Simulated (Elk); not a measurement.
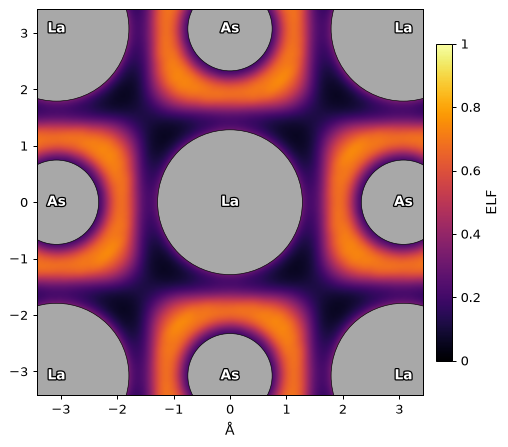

*LaAs. Electron localisation function on the (010) plane of the conventional cell. Grey discs cover the atomic cores.*

Space group Fm-3m.

Computed with Elk Kohn-Sham DFT of a periodic cell, PBE, APW+lo with extra local orbitals (Elk).

The calculation treats all electrons.

Question: Read the bonding off the picture.

Answer:
- The plane passes through La and As nuclei.
- La–As (3.08 Å): the ELF peaks at about 0.65 in the valence shell of As, 1.2 Å from its nucleus, and drops to about 0.20 between the two atoms.

Time and hardware: the PBE single point behind this (2 atoms in its input) took 23 s of wall time on 4 threads of Arm Neoverse V2. The command was `OMP_NUM_THREADS=4 elk`. The host was shared, so the time is rough.
